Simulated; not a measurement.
System: V, space group Im-3m (No. 229).

Starting cell:
```yaml
crystal:
  lattice:
    - [-1.51300, 1.51300, 1.51300]
    - [1.51300, -1.51300, 1.51300]
    - [1.51300, 1.51300, -1.51300]
  atoms:
    - { symbol: V, position: [0.00000, 0.00000, 0.00000] }
```

Computed with an electronic-structure code: biaxial strain in the xy plane and strain along z of a crystal, fractional coordinates fixed, by plane-wave density functional theory with PAW datasets, free energies less that of the undisturbed cell, pressure positive in compression. Level: PBE, no spin polarisation.

wave cutoff 420 eV; k mesh 22×22×22; occupations Gaussian; smearing width 0.15 eV; k shift (0, 0, 0) (mesh steps); start as given.

Predict the map of the energy change and pressure over strain zz and strain xx = yy. The grid: strain zz −0.08, −0.04, 0, 0.04, 0.08 ; strain xx = yy −0.08, −0.04, 0, 0.04, 0.08.

At the origin the energy is lower than all eight neighbouring grid points, so a minimum lies at or close to the given structure. The energy change is least, 0 meV/atom, at strain zz of 0 and strain xx = yy of 0 (and at symmetry-related or equal points), and largest, 430 meV/atom, at strain zz of 0.08 and strain xx = yy of 0.08. Near the origin the softest direction lies along strain zz, turned by about 23° so that strain xx = yy takes the opposite sign; the curvature across the valley is 6.8 times that along it. The pressure is least, −28.20 GPa, at strain zz of 0.08 and strain xx = yy of 0.08, and largest, 60.80 GPa, at strain zz of −0.08 and strain xx = yy of −0.08.

Energy change (meV/atom); rows strain xx = yy, columns strain zz:
|  | −0.08 | −0.04 | 0 | 0.04 | 0.08 |
| --- | --- | --- | --- | --- | --- |
| −0.08 | 420 | 274 | 184 | 136 | 121 |
| −0.04 | 156 | 65 | 22 | 18 | 44 |
| 0 | 41 | 1 | 0 | 32 | 90 |
| 0.04 | 39 | 44 | 80 | 143 | 228 |
| 0.08 | 122 | 164 | 234 | 324 | 430 |

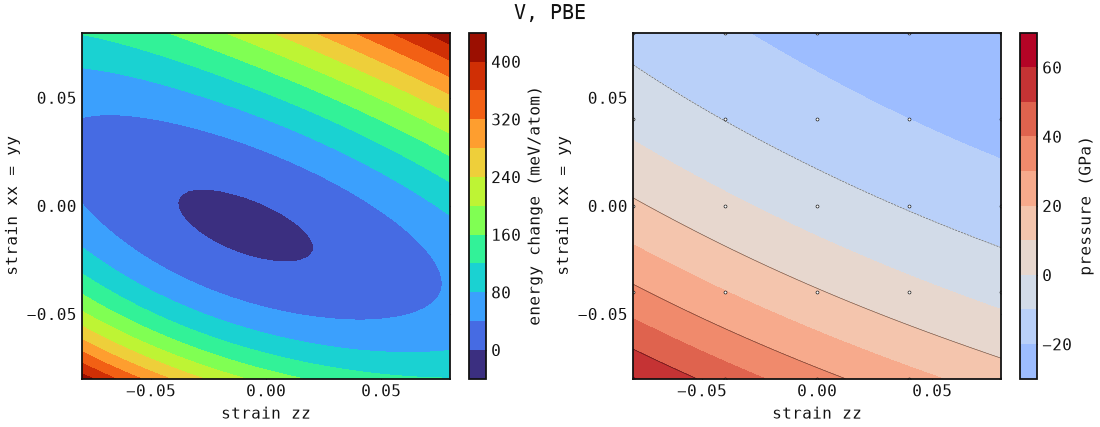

Limits of the calculation: reference crystal is not relaxed.

Timing: 25 of the runs behind this (PBE single point) took 2.8 to 11 s of wall time each (median 7.3 s), on one thread of Arm Neoverse V1. Launch command: `dft run input.yaml --threads 1 --pin off --max-ram 2560MiB --backend cpu --events-out ev --progress --plain --runs-dir out`. The hosts were shared, and the program was a development build.
